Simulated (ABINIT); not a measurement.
# Calcium (Fm-3m): phonons and their coupling to the electrons, part 3 of 5

Wanted: the coupling constant λ of Calcium (Fm-3m) at ambient pressure.

ABINIT 10.8.3; DFT PBEsol, scalar-relativistic, plane waves, PseudoDojo norm-conserving pseudopotentials.

So far. Step 3 (Relaxing the cell and atoms): The volume changes by -6.9 % in this run and stands -6.9 % from the first cell. Step 4 (Ground state): The cell stands at -0.38 GPa: the relaxation ran with a smoothed and higher cutoff, and the difference is a stress of the finite basis. The relaxed cell has a = 5.457 Å (conventional setting).

### Step 7. Interpolated phonon bands

anaddb transforms the dynamical matrices to force constants and back along the path; points of the mesh come back as solved, but for the sum rule and, in polar crystals, the LO-TO term at Γ; the rest is interpolation.

Contents of anaddb.abi:

```
ddb_filepath "all_DDB"
output_file "anaddb.abo"
outdata_prefix "anaddb"
ifcflag 1
ngqpt 4 4 4
nqshft 1
q1shft 0.0 0.0 0.0
asr 1
chneut 0
dipdip 0
dipquad 0
quadquad 0
enunit 0
eivec 0
nph1l 62
qph1l 
    0.0 0.0 0.0 1.0
    0.05 0.0 0.05 1.0
    0.1 0.0 0.1 1.0
    0.15 0.0 0.15 1.0
    0.2 0.0 0.2 1.0
    0.25 0.0 0.25 1.0
    0.3 0.0 0.3 1.0
    0.35 0.0 0.35 1.0
    0.4 0.0 0.4 1.0
    0.45 0.0 0.45 1.0
    0.5 0.0 0.5 1.0
    0.5125 0.025 0.5125 1.0
    0.525 0.05 0.525 1.0
    0.5375 0.075 0.5375 1.0
    0.55 0.1 0.55 1.0
    0.5625 0.125 0.5625 1.0
    0.575 0.15 0.575 1.0
    0.5875 0.175 0.5875 1.0
    0.6 0.2 0.6 1.0
    0.6125 0.225 0.6125 1.0
    0.625 0.25 0.625 1.0
    0.375 0.375 0.75 1.0
    0.3375 0.3375 0.675 1.0
    0.3 0.3 0.6 1.0
    0.2625 0.2625 0.525 1.0
    0.225 0.225 0.45 1.0
    0.1875 0.1875 0.375 1.0
    0.15 0.15 0.3 1.0
    0.1125 0.1125 0.225 1.0
    0.075 0.075 0.15 1.0
    0.0375 0.0375 0.075 1.0
    0.0 0.0 0.0 1.0
    0.05 0.05 0.05 1.0
    0.1 0.1 0.1 1.0
    0.15 0.15 0.15 1.0
    0.2 0.2 0.2 1.0
    0.25 0.25 0.25 1.0
    0.3 0.3 0.3 1.0
    0.35 0.35 0.35 1.0
    0.4 0.4 0.4 1.0
    0.45 0.45 0.45 1.0
    0.5 0.5 0.5 1.0
    0.5 0.475 0.525 1.0
    0.5 0.45 0.55 1.0
    0.5 0.425 0.575 1.0
    0.5 0.4 0.6 1.0
    0.5 0.375 0.625 1.0
    0.5 0.35 0.65 1.0
    0.5 0.325 0.675 1.0
    0.5 0.3 0.7 1.0
    0.5 0.275 0.725 1.0
    0.5 0.25 0.75 1.0
    0.5 0.225 0.725 1.0
    0.5 0.2 0.7 1.0
    0.5 0.175 0.675 1.0
    0.5 0.15 0.65 1.0
    0.5 0.125 0.625 1.0
    0.5 0.1 0.6 1.0
    0.5 0.075 0.575 1.0
    0.5 0.05 0.55 1.0
    0.5 0.025 0.525 1.0
    0.5 0.0 0.5 1.0
```

Contents of mrgddb.in:

```
all_DDB
merged
8
dfpt_gammao_DDB
dfpt_qo_DS1_DDB
dfpt_qo_DS2_DDB
dfpt_qo_DS3_DDB
dfpt_qo_DS4_DDB
dfpt_qo_DS5_DDB
dfpt_qo_DS6_DDB
dfpt_qo_DS7_DDB
```

Command:

```bash
mrgddb < mrgddb.in > mrgddb.log
OMP_NUM_THREADS=1 anaddb anaddb.abi > anaddb.log
```

Numbers of over 12 decimals in the logs are rounded to 6 here.

anaddb.abo, the main output file:

```text
[banners, grids, parts of the stress and lines that vanish by symmetry left out]
-outvars_anaddb: echo values of input variables ----------------------

 Flags :
[...]
Phonon wavevector (reduced coordinates) :  0.00000  0.00000  0.00000
 Phonon energies in Hartree :
[...]
Phonon frequencies in cm-1    :
-  0.000000E+00  0.000000E+00  0.000000E+00
[...]
Phonon wavevector (reduced coordinates) :  0.05000  0.00000  0.05000
 Phonon energies in Hartree :
[...]
Phonon frequencies in cm-1    :
-  2.028364E+01  2.028364E+01  2.291468E+01
[...]
Phonon wavevector (reduced coordinates) :  0.10000  0.00000  0.10000
 Phonon energies in Hartree :
[...]
Phonon frequencies in cm-1    :
-  4.002653E+01  4.002653E+01  4.589883E+01
[...]
Phonon wavevector (reduced coordinates) :  0.15000  0.00000  0.15000
 Phonon energies in Hartree :
[...]
Phonon frequencies in cm-1    :
-  5.877599E+01  5.877599E+01  6.886302E+01
[...]
Phonon wavevector (reduced coordinates) :  0.20000  0.00000  0.20000
 Phonon energies in Hartree :
[...]
Phonon frequencies in cm-1    :
-  7.616569E+01  7.616569E+01  9.142445E+01
  Phonon wavevector (reduced coordinates) :  0.25000  0.00000  0.25000
 Phonon energies in Hartree :
[...]
Phonon frequencies in cm-1    :
-  9.183279E+01  9.183279E+01  1.128554E+02
  Phonon wavevector (reduced coordinates) :  0.30000  0.00000  0.30000
 Phonon energies in Hartree :
[...]
Phonon frequencies in cm-1    :
-  1.053538E+02  1.053538E+02  1.321682E+02
  Phonon wavevector (reduced coordinates) :  0.35000  0.00000  0.35000
 Phonon energies in Hartree :
[...]
Phonon frequencies in cm-1    :
-  1.162813E+02  1.162813E+02  1.483171E+02
  Phonon wavevector (reduced coordinates) :  0.40000  0.00000  0.40000
 Phonon energies in Hartree :
[...]
Phonon frequencies in cm-1    :
-  1.242536E+02  1.242536E+02  1.604189E+02
  Phonon wavevector (reduced coordinates) :  0.45000  0.00000  0.45000
 Phonon energies in Hartree :
[...]
Phonon frequencies in cm-1    :
-  1.290724E+02  1.290724E+02  1.678803E+02
  Phonon wavevector (reduced coordinates) :  0.50000  0.00000  0.50000
 Phonon energies in Hartree :
[...]
Phonon frequencies in cm-1    :
-  1.306799E+02  1.306799E+02  1.703967E+02
  Phonon wavevector (reduced coordinates) :  0.51250  0.02500  0.51250
 Phonon energies in Hartree :
[...]
Phonon frequencies in cm-1    :
-  1.305083E+02  1.307577E+02  1.702982E+02
  Phonon wavevector (reduced coordinates) :  0.52500  0.05000  0.52500
 Phonon energies in Hartree :
[...]
Phonon frequencies in cm-1    :
-  1.299948E+02  1.309903E+02  1.700016E+02
  Phonon wavevector (reduced coordinates) :  0.53750  0.07500  0.53750
 Phonon energies in Hartree :
[...]
Phonon frequencies in cm-1    :
-  1.291431E+02  1.313743E+02  1.695039E+02
[...]
Phonon wavevector (reduced coordinates) :  0.50000  0.17500  0.67500
 Phonon energies in Hartree :
[...]
Phonon frequencies in cm-1    :
-  1.148612E+02  1.423543E+02  1.607602E+02
  Phonon wavevector (reduced coordinates) :  0.50000  0.15000  0.65000
 Phonon energies in Hartree :
[...]
Phonon frequencies in cm-1    :
-  1.178237E+02  1.395258E+02  1.632684E+02
  Phonon wavevector (reduced coordinates) :  0.50000  0.12500  0.62500
 Phonon energies in Hartree :
[...]
Phonon frequencies in cm-1    :
-  1.210077E+02  1.369869E+02  1.654339E+02
  Phonon wavevector (reduced coordinates) :  0.50000  0.10000  0.60000
 Phonon energies in Hartree :
[...]
Phonon frequencies in cm-1    :
-  1.240945E+02  1.348056E+02  1.672221E+02
  Phonon wavevector (reduced coordinates) :  0.50000  0.07500  0.57500
 Phonon energies in Hartree :
[...]
Phonon frequencies in cm-1    :
-  1.268016E+02  1.330410E+02  1.686150E+02
  Phonon wavevector (reduced coordinates) :  0.50000  0.05000  0.55000
 Phonon energies in Hartree :
[...]
Phonon frequencies in cm-1    :
-  1.289009E+02  1.317425E+02  1.696070E+02
  Phonon wavevector (reduced coordinates) :  0.50000  0.02500  0.52500
 Phonon energies in Hartree :
[...]
Phonon frequencies in cm-1    :
-  1.302268E+02  1.309476E+02  1.701997E+02
  Phonon wavevector (reduced coordinates) :  0.50000  0.00000  0.50000
 Phonon energies in Hartree :
[...]
Phonon frequencies in cm-1    :
-  1.306799E+02  1.306799E+02  1.703967E+02
-
```

The job ended after 0.53 s (1 thread of Arm Neoverse V1, shared host).

Read from the output:

| Item | Value |
| --- | --- |
| lowest frequency on the path | 0 cm⁻¹ |

Anaddb. Phonon branches along the path, in cm⁻¹:

```csv
point,branch 1,branch 2,branch 3
Γ,0,0,0
X,131,131,170
U,114,137,160
jump to K,114,137,160
Γ,0,0,0
L,78,78,157
W,110,152,152
X,131,131,170
```

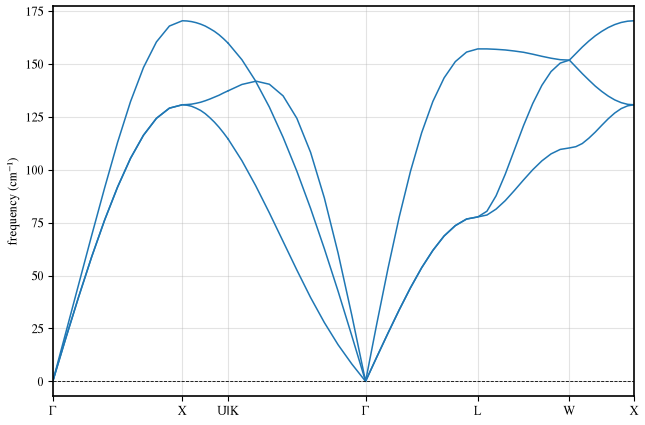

Phonon branches along the path.

All branches are real along the path.

### Step 8. Sums over the zone

Sums over the zone need many more wavevectors than were solved, so the interpolation is sampled on a dense mesh.

Contents of anaddb.abi:

```
ddb_filepath "all_DDB"
output_file "anaddb.abo"
outdata_prefix "anaddb"
ifcflag 1
ngqpt 4 4 4
nqshft 1
q1shft 0.0 0.0 0.0
asr 1
chneut 0
dipdip 0
dipquad 0
quadquad 0
prtdos 2
ng2qpt 14 14 14
dosdeltae 4.5563e-06
ntemper 11
temperinc 100.0
tempermin 0.0
```

Command:

```bash
OMP_NUM_THREADS=1 anaddb anaddb.abi > anaddb.log
```

anaddb.abo, the main output file:

```text
[banners, grids, parts of the stress and lines that vanish by symmetry left out]
-outvars_anaddb: echo values of input variables ----------------------

 Flags :
     ifcflag         1
 Miscellaneous information :
         asr         1
      chneut         0
 Interatomic Force Constants Inputs :
      dipdip         0
     dipquad         0
    quadquad         0
      ifcana         0
      ifcout         0
 Description of grid 1 :
        brav         1
       ngqpt         4         4         4
      nqshft         1
      q1shft
                     0.00000000E+00  0.00000000E+00  0.00000000E+00
 Phonon DOS information :
   dosdeltae  4.55630000E-06
    dossmear  4.55633525E-06
 Description of grid 2 (Fourier interp. or BZ sampling):
      ng2qpt        14        14        14
      ngrids         4
      q2shft         0.00000000E+00  0.00000000E+00  0.00000000E+00

================================================================================

 read the DDB information and perform some checks

  ==== Info on the Cryst% object ====
 Real(R)+Recip(G) space primitive vectors, cartesian coordinates (Bohr,Bohr^-1):
 R(1)=  0.0000000  5.1559371  5.1559371  G(1)= -0.0969756  0.0969756  0.0969756
 R(2)=  5.1559371  0.0000000  5.1559371  G(2)=  0.0969756 -0.0969756  0.0969756
 R(3)=  5.1559371  5.1559371  0.0000000  G(3)=  0.0969756  0.0969756 -0.0969756
 Unit cell volume ucvol=  2.7412765E+02 bohr^3
 Angles (23,13,12)=  6.00000000E+01  6.00000000E+01  6.00000000E+01 degrees
 Time-reversal symmetry is present
 Reduced atomic positions [iatom, xred, symbol]:
    1)    0.0000000  0.0000000  0.0000000  Ca

 DDB file with 8 blocks has been read.

================================================================================

 Calculation of the interatomic forces

       Homogeneous q point set in the B.Z.
 Grid q points  :       64
  1)   0.00000000E+00  0.00000000E+00  0.00000000E+00
  2)   2.50000000E-01  0.00000000E+00  0.00000000E+00
  3)   5.00000000E-01  0.00000000E+00  0.00000000E+00
  4)  -2.50000000E-01  0.00000000E+00  0.00000000E+00
  5)   0.00000000E+00  2.50000000E-01  0.00000000E+00
  6)   2.50000000E-01  2.50000000E-01  0.00000000E+00
  7)   5.00000000E-01  2.50000000E-01  0.00000000E+00
  8)  -2.50000000E-01  2.50000000E-01  0.00000000E+00
  9)   0.00000000E+00  5.00000000E-01  0.00000000E+00
 10)   2.50000000E-01  5.00000000E-01  0.00000000E+00
 11)   5.00000000E-01  5.00000000E-01  0.00000000E+00
 12)  -2.50000000E-01  5.00000000E-01  0.00000000E+00
 13)   0.00000000E+00 -2.50000000E-01  0.00000000E+00
 14)   2.50000000E-01 -2.50000000E-01  0.00000000E+00
[...]
58)   2.50000000E-01  5.00000000E-01 -2.50000000E-01
 59)   5.00000000E-01  5.00000000E-01 -2.50000000E-01
 60)  -2.50000000E-01  5.00000000E-01 -2.50000000E-01
 61)   0.00000000E+00 -2.50000000E-01 -2.50000000E-01
 62)   2.50000000E-01 -2.50000000E-01 -2.50000000E-01
 63)   5.00000000E-01 -2.50000000E-01 -2.50000000E-01
 64)  -2.50000000E-01 -2.50000000E-01 -2.50000000E-01

 The interatomic forces have been obtained

================================================================================

 Calculation of phonon density of states

 Average speed of sound partial sums:     0.1408630146E-02 (at units)
-                                   =           3.0816 [km/s]

 Debye frequency from partial sums:     0.8452068822E-03 (Ha)
-                                 =     0.5561194132E+01 (THz)
-Debye temperature from partial sums:     0.2668952242E+03 (K)

 Average speed of sound:     0.1378610296E-02 (at units)
-                      =           3.0160 [km/s]

 Debye frequency from DOS:     0.8271943585E-03 (Ha)
-                        =     0.5442677420E+01 (THz)
-Debye temperature from DOS:     0.2612073191E+03 (K)

-
```

It took 0.57 s on 1 thread.

Numbers from this step:

```yaml
share_of_modes_beyond_3i_cm_minus1_on_the_dense_interpolated_mesh: 0
zero_point_energy_per_atom: 21.25 meV
heat_capacity_at_300_k: 24.28 J/(mol atoms K)
vibrational_entropy_at_300_k: 41.49 J/(mol atoms K)
```

The phonon density of states has structure finer than the step of the table below, so its rows give means over 10 cm⁻¹, whole bins alone (the curve runs from -30 to 200 cm⁻¹). Peaks (cm⁻¹: height): 109.0: 0.0350, 155.0: 0.0780.

Tetrahedra. Table of phonon density of states by wavenumber; means over each step:

```csv
wavenumber (cm⁻¹),phonon density of states (1/cm⁻¹/cell)
0,4.5e-6
10,1.1e-4
20,7.8e-4
30,0.00211
40,0.00377
50,0.0059
60,0.00896
70,0.0135
80,0.0227
90,0.0274
100,0.0311
110,0.0326
120,0.0273
130,0.0290
140,0.0273
150,0.0395
160,0.0254
170,0.00242
180,0
```

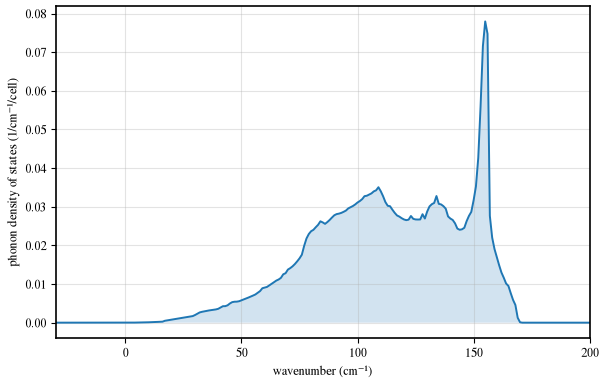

Phonon density of states against wavenumber.

Harmonic thermodynamic functions per atom, summed over the density of states scaled to three modes an atom; melting is ignored. Thermodynamic functions:

```csv
T (K),F_vib (meV/atom),S (J/mol-atom/K),C_V (J/mol-atom/K)
0,21.25,0,0
50,20.42,5.493,11.27
100,14.64,16.54,19.83
200,-11.1,31.79,23.5
300,-49.39,41.49,24.28
400,-96.2,48.53,24.57
500,-149.4,54.02,24.7
600,-207.8,58.54,24.78
700,-270.6,62.36,24.82
800,-336.9,65.67,24.85
900,-406.6,68.6,24.87
1000,-479,71.22,24.88
```

At 300 K the heat capacity has reached 97 % of the Dulong-Petit value.

### Step 9. Levels on a dense mesh

The coupling is a sum over pairs of states at the Fermi level and needs a much denser mesh than the density does.

Contents of nscf.abi:

```
# bands on a dense mesh
iscf -2
getden_filepath "gso_DEN"
tolwfr 1.0d-16
nbdbuf 2
prtwf 1

# basis, mesh and filling
ecut 28.0
ngkpt 16 16 16
nshiftk 1
shiftk 0.0 0.0 0.0
istwfk *1
occopt 7
tsmear 0.01
nband 11
nstep 100
diemac 1000000.0
prtebands 0
prtgsr 0

# cell and atoms
acell 3*1.0 Angstrom
rprim 
    0.0 2.728404434 2.728404434
    2.728404434 0.0 2.728404434
    2.728404434 2.728404434 0.0
ntypat 1
znucl 20
natom 1
typat 1
xred 
    0.0 0.0 0.0
pp_dirpath "./pseudo"
pseudos "Ca.upf"
```

Command:

```bash
OMP_NUM_THREADS=1 mpirun -n 4 abinit nscf.abi > nscf.log
```

nscf.abo, the main output file:

```text
[banners, grids, parts of the stress and lines that vanish by symmetry left out]
- input  file    -> nscf.abi
- output file    -> nscf.abo
- root for input  files -> nscfi
[...]
Symmetries : space group Fm -3 m (#225); Bravais cF (face-center cubic)
[...]
mpw =        1964          nfft =       46656          nkpt =         145
[...]
== DATASET  1 ==================================================================
[...]
cutoff_energies: {ecut:  28.0, pawecutdg:  -1.0, }
[...]
-outvars: echo values of variables after computation
            acell      1.8897261259E+00  1.8897261259E+00  1.8897261259E+00 Bohr
================================================================================
```

Run time: 28 s. Hardware: 4 MPI ranks; 1.9 min of CPU time.

(Continued in part 4 of 5.)

[Host names and launcher messages were left out of these logs when they were recorded.]

[Logs are printed without paths, hosts, clocks, repeated set-up lines and the standing remarks that a program may print on its own settings, such as how far it seeks lower states.]

[Hosts, paths, dates, database ids (printed as entryN), source tags and the programs' standing remarks are cut or masked in the printed files.]
